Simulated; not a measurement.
# MgSe: single points about a listed cell, part 2 of 2

Aim: see how energy, forces, stress and gap of MgSe answer to random distortions, distortions that keep the symmetry, other functionals. Nothing is relaxed unless a step says so.

DFT PBEsol, scalar-relativistic, plane waves, PAW.

**6. Forces of step 4**

The COD entry's cell or inner coordinates are ideal or old and differ from later refinements, so a difference from it is no clean test against experiment.

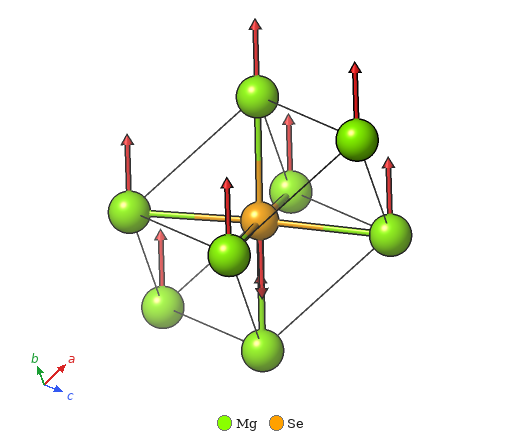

The distorted cell with the forces as red arrows; the longest stands for 0.23 eV/Å.

**7. A distortion that keeps the symmetry**

What differs from the listed cell: strain xx, yy, zz, yz, xz, xy = +4.1, +4.1, +4.1, +0.0, +0.0, +0.0 %.

The input, input.yaml:

```yaml
crystal:
  lattice:
    - [0.0, 2.836782165, 2.836782165]
    - [2.836782165, 0.0, 2.836782165]
    - [2.836782165, 2.836782165, 0.0]
  atoms:
    - { symbol: Mg, position: [0.0, 0.0, 0.0] }
    - { symbol: Se, position: [0.5, 0.5, 0.5] }
basis:
  ecutwfc: 420
kpoints:
  mp_grid: { grid: [8, 8, 8] }
hamiltonian:
  xc: pbesol
scf:
  occupations: { method: gaussian, width: 0.02 }
output:
  forces: true
  stress: true
  eigenvalues: true
  populations: true
```

On the command line:

```sh
$ dft run input.yaml --threads 1 --pin off --max-ram 1331MiB --backend cpu --events-out ev --progress --plain --runs-dir out
```

Standard output, cut to the lines that bear on the results:

```text
Warning: RAYON_NUM_THREADS=1 ignored (pool sized by the plan → 1); use --threads N
[...]
Pseudopotentials: kind: paw
Pseudopotential: Mg, paw, valence charge 10, recommended cutoff 420 eV (normal), Mg.paw
Pseudopotential: Se, paw, valence charge 16, recommended cutoff 420 eV (normal), Se.paw
Functional definition: PBEsol
[...]
Crystal: 2 atoms, lattice volume = 45.657 Å³
Basis set: ecut = 420 eV, 893 PW (Γ), exchange–correlation on 54×54×54 points (8 copies of the dense FFT grid, shifted against one another)
Bands: 17, of which v1, the nominal top of the filled ones, is band 13 counted from 1 (12 counted from 0)
Symmetry: 48 space group operations
Space group: Fm-3m (ITA 225), of the structure as read, at distance tolerance 3.6e-5 Å
k-points: 29 of 512
[...]
SCF iter   1: F=—  HF=-7338.676145 eV  |F-HF|=—  |Δ(HF+E_count)|=         —  Δρ=2.35e-3  dr2=3.74e-3  ethr=1.77e-3  ⟨swp⟩=6.2  Hψ=2351  notcnv=0
[...]
SCF converged after 6 iterations
Free energy (F): -7338.674270 eV
[...]
E sigma→0 (E₀):  -7338.674270 eV
Fermi energy:    7.008694 eV
[...]
--- Forces (eV/Å), atoms counted from 1 ---
  atom   1  Mg    -0.00000000     0.00000000     0.00000000
  atom   2  Se    -0.00000000    -0.00000000     0.00000000
[...]
--- Stress (GPa, compression-positive) ---
       -6.099611      -0.000000      -0.000000
       -0.000000      -6.099611       0.000000
       -0.000000      -0.000000      -6.099611
  P = ⅓ Tr σ = -6.0996 GPa (-60.996 kbar)
--- Band table (eV; the first three rows and the last of 29) ---
  k-point 0: bands = ["-68.9450", "-39.9434", "-39.9434", "-39.9389", "-39.9389", "-39.9389", "-35.8829", "-35.8829", "-35.8829", "-6.1475", "6.2172", "6.2172", "6.2172", "7.9919", "13.5856", "13.5856", "13.5856"]
[...]
--- Löwdin populations: 2 sites ---
  site symbol       q [e]
     0     Mg      8.5945
     1     Se     17.2482
  spilling = 0.006049 (of n_electrons = 26.000000)
```

Run time: 3.7 s. Hardware: 1 thread of an x86-64 CPU, shared host; peak memory 0.33 GiB.

Site by site:

```csv
atom,Löwdin electrons
Mg1,8.59
Se2,17.25
```

The Löwdin counts miss 0.16 of the 26 electrons, which the atomic orbitals do not span, so they are no charges.

**8. Variant: occupations.method fermi_dirac, occupations.width 0.005, mixing.algorithm anderson, mixing.beta 0.1**

input.yaml: that of step 7 with these lines changed.

```diff
@@ -15,7 +15,7 @@
 scf:
-  occupations: { method: gaussian, width: 0.02 }
+  occupations: { method: fermi_dirac, width: 0.005 }
+  mixing: { algorithm: anderson, beta: 0.1 }
 output:
   forces: true
+  eigenvalues: true
   stress: true
-  eigenvalues: true
-  populations: true
```

On the command line:

```sh
$ dft run input.yaml --threads 1 --pin off --max-ram 1331MiB --backend cpu --events-out ev --progress --plain --runs-dir out
```

Standard output, cut to the lines that bear on the results:

```text
Warning: RAYON_NUM_THREADS=1 ignored (pool sized by the plan → 1); use --threads N
[...]
[... 4 set-up lines as earlier in the session ...]
[...]
Crystal: 2 atoms, lattice volume = 45.657 Å³
Basis set: ecut = 420 eV, 893 PW (Γ), exchange–correlation on 54×54×54 points (8 copies of the dense FFT grid, shifted against one another)
Bands: 17, of which v1, the nominal top of the filled ones, is band 13 counted from 1 (12 counted from 0)
[... 2 set-up lines as earlier in the session ...]
k-points: 29 of 512
[...]
SCF iter   1: F=—  HF=-7338.676145 eV  |F-HF|=—  |Δ(HF+E_count)|=         —  Δρ=2.35e-3  dr2=3.74e-3  ethr=1.77e-3  ⟨swp⟩=6.2  Hψ=2363  notcnv=0
[...]
SCF converged after 10 iterations
Stability not checked: this state was not tested for a lower state beside it, because the mixer in use, unlike msr1, does not test its closes by its own steps (another_mixer; see scf.mixing.algorithm and scf.lower_state_search)
Free energy (F): -7338.674270 eV
[...]
E sigma→0 (E₀):  -7338.674270 eV
Fermi energy:    7.008669 eV
[...]
--- Forces (eV/Å), atoms counted from 1 ---
  atom   1  Mg    -0.00000000    -0.00000000    -0.00000000
  atom   2  Se     0.00000000    -0.00000000    -0.00000000
[...]
--- Stress (GPa, compression-positive) ---
       -6.099590      -0.000000      -0.000000
       -0.000000      -6.099590       0.000000
       -0.000000       0.000000      -6.099590
  P = ⅓ Tr σ = -6.0996 GPa (-60.996 kbar)
--- Band table (eV; the first three rows and the last of 29) ---
  k-point 0: bands = ["-68.9450", "-39.9434", "-39.9434", "-39.9388", "-39.9388", "-39.9388", "-35.8830", "-35.8830", "-35.8830", "-6.1476", "6.2171", "6.2171", "6.2171", "7.9919", "13.5856", "13.5856", "13.5856"]
[...]
```

It took 3.6 s on 1 thread of an x86-64 CPU, shared host; peak memory 0.32 GiB.

```csv
run,ending,energy change,pressure (GPa),gap (eV),force (eV/Å),cycles,time
step 7,converged,0,-6.1,1.58,0.00,6,3.7 s
variant,converged,0.0 meV/atom (σ→0),-6.1,1.58,0.00,10,3.6 s
```

The changed input (smearing and mixing) leaves the energy the same to the digits printed. Cost: 10 SCF cycles against 6.

**9. Functional and cell changed: r2SCAN**

Against the listed cell: strain xx, yy, zz, yz, xz, xy = -2.5, -2.5, -2.5, +0.0, +0.0, +0.0 %.

The input, input.yaml:

```yaml
crystal:
  lattice:
    - [0.0, 2.657171715, 2.657171715]
    - [2.657171715, 0.0, 2.657171715]
    - [2.657171715, 2.657171715, 0.0]
  atoms:
    - { symbol: Mg, position: [0.0, 0.0, 0.0] }
    - { symbol: Se, position: [0.5, 0.5, 0.5] }
basis:
  ecutwfc: 500
kpoints:
  mp_grid: { grid: [8, 8, 8] }
hamiltonian:
  xc: r2scan
scf:
  occupations: { method: gaussian, width: 0.02 }
output:
  forces: true
  stress: true
  eigenvalues: true
```

On the command line:

```sh
$ dft run input.yaml --threads 1 --pin off --max-ram 1331MiB --backend cpu --events-out ev --progress --plain --runs-dir out
```

Standard output, cut to the lines that bear on the results:

```text
Warning: RAYON_NUM_THREADS=1 ignored (pool sized by the plan → 1); use --threads N
[...]
[... 4 set-up lines as earlier in the session ...]
[...]
Crystal: 2 atoms, lattice volume = 37.522 Å³
Basis set: ecut = 500 eV, 941 PW (Γ), exchange–correlation on 120×120×120 points (64 copies of the dense FFT grid, shifted against one another)
Bands: 17, of which v1, the nominal top of the filled ones, is band 13 counted from 1 (12 counted from 0)
[... 2 set-up lines as earlier in the session ...]
k-points: 29 of 512
[...]
SCF iter   1: F=—  HF=-7407.334341 eV  |F-HF|=—  |Δ(HF+E_count)|=         —  Δρ=6.62e-3  dr2=1.11e-2  dr2_τ=9.74e-3  ethr=1.77e-3  ⟨swp⟩=6.0  Hψ=2450  notcnv=0
[...]
SCF iter   6: F=-7407.386428 eV  HF=-7407.386428 eV  |F-HF|=7.56e-9  |Δ(HF+E_count)|=   4.78e-8  Δρ=5.68e-6  dr2=1.03e-8  dr2_τ=4.39e-10  ethr=3.85e-10  ⟨swp⟩=5.0  Hψ=1963  notcnv=0
[...]
SCF converged after 6 iterations
Free energy (F): -7407.386428 eV
[...]
E sigma→0 (E₀):  -7407.386428 eV
Fermi energy:    9.853746 eV
[...]
--- Forces (eV/Å), atoms counted from 1 ---
  atom   1  Mg    -0.00000000     0.00000000     0.00000000
  atom   2  Se     0.00000000    -0.00000000    -0.00000000
[...]
--- Stress (GPa, compression-positive) ---
        6.953640       0.000000       0.000000
       -0.000000       6.953640       0.000000
        0.000000       0.000000       6.953640
  P = ⅓ Tr σ = 6.9536 GPa (69.536 kbar)
--- Band table (eV; the first three rows and the last of 29) ---
  k-point 0: bands = ["-69.5510", "-38.4107", "-38.4107", "-38.4017", "-38.4017", "-38.4017", "-34.6520", "-34.6520", "-34.6520", "-5.3164", "8.5397", "8.5397", "8.5397", "12.6445", "16.5243", "16.5243", "16.5243"]
[...]
```

Wall time 6 s (1 thread of an x86-64 CPU, shared host); peak memory 0.43 GiB.

**10. Changed: ecutrho_ratio 4, xc_grid 1**

input.yaml: that of step 9 with these lines changed.

```diff
@@ -10,2 +10,4 @@
   ecutwfc: 500
+  ecutrho_ratio: 4
+  xc_grid: 1
 kpoints:
@@ -18,3 +20,3 @@
   forces: true
+  eigenvalues: true
   stress: true
-  eigenvalues: true
```

On the command line:

```sh
$ dft run input.yaml --threads 1 --pin off --max-ram 1331MiB --backend cpu --events-out ev --progress --plain --runs-dir out
```

Standard output, cut to the lines that bear on the results:

```text
Warning: RAYON_NUM_THREADS=1 ignored (pool sized by the plan → 1); use --threads N
[...]
[... 4 set-up lines as earlier in the session ...]
[...]
Crystal: 2 atoms, lattice volume = 37.522 Å³
Basis set: ecut = 500 eV, 941 PW (Γ)
Bands: 17, of which v1, the nominal top of the filled ones, is band 13 counted from 1 (12 counted from 0)
[... 2 set-up lines as earlier in the session ...]
k-points: 29 of 512
[...]
SCF iter   1: F=—  HF=-7407.334697 eV  |F-HF|=—  |Δ(HF+E_count)|=         —  Δρ=6.61e-3  dr2=1.11e-2  dr2_τ=9.74e-3  ethr=1.77e-3  ⟨swp⟩=6.0  Hψ=2451  notcnv=0
[...]
SCF iter   6: F=-7407.386714 eV  HF=-7407.386714 eV  |F-HF|=4.90e-8  |Δ(HF+E_count)|=   9.60e-8  Δρ=5.48e-6  dr2=1.01e-8  dr2_τ=3.84e-10  ethr=3.85e-10  ⟨swp⟩=5.0  Hψ=1982  notcnv=0
[...]
SCF converged after 6 iterations
Free energy (F): -7407.386714 eV
[...]
E sigma→0 (E₀):  -7407.386714 eV
Fermi energy:    9.852960 eV
[...]
--- Forces (eV/Å), atoms counted from 1 ---
  atom   1  Mg    -0.00000000     0.00000000     0.00000000
  atom   2  Se     0.00000000     0.00000000     0.00000000
[...]
--- Stress (GPa, compression-positive) ---
        6.956642       0.000000       0.000000
       -0.000000       6.956642       0.000000
        0.000000      -0.000000       6.956642
  P = ⅓ Tr σ = 6.9566 GPa (69.566 kbar)
--- Band table (eV; the first three rows and the last of 29) ---
  k-point 0: bands = ["-69.5508", "-38.4111", "-38.4111", "-38.4021", "-38.4021", "-38.4021", "-34.6513", "-34.6513", "-34.6513", "-5.3169", "8.5392", "8.5392", "8.5392", "12.6438", "16.5239", "16.5239", "16.5239"]
[...]
```

It took 5.2 s on 1 thread of an x86-64 CPU, shared host; peak memory 0.33 GiB.

```csv
run,ending,energy change,pressure (GPa),gap (eV),force (eV/Å),cycles,time
step 9,converged,0,7.0,2.63,0.00,6,6 s
variant,converged,-0.1 meV/atom,7.0,2.63,0.00,6,5.2 s
```

Changing the numerical grids hardly moves the energy: -0.1 meV/atom.

**11. Results**

The summary covers parts 1 to 2.

| step | case | energy (meV/atom) | pressure (GPa) | largest force (eV/Å) | gap on the mesh (eV) |
| --- | --- | --- | --- | --- | --- |
| 2 | functional and cell changed: r2SCAN | n/a | 8.3 | 0.00 | 2.65 |
| 4 | a random distortion, cell strained | +0.0 | 4.2 | 0.23 | 1.48 |
| 7 | a distortion that keeps the symmetry | +28.2 | -6.1 | 0.00 | 1.58 |
| 9 | functional and cell changed: r2SCAN | n/a | 7.0 | 0.00 | 2.63 |

Energies are counted from step 4, with the smearing taken to zero. Other atoms or functionals have another zero of energy (n/a). 

**Reading.** Among the distorted cells of the listed formula and level the largest force, 0.23 eV/Å, comes in step 4, shared by 2 atoms. Among the distorted cells of the listed formula and level the gap runs from 1.48 eV to 1.58 eV.

The gaps are Kohn-Sham values of a semilocal functional, not quasiparticle or optical gaps. Such gaps usually fall short of the measured ones.
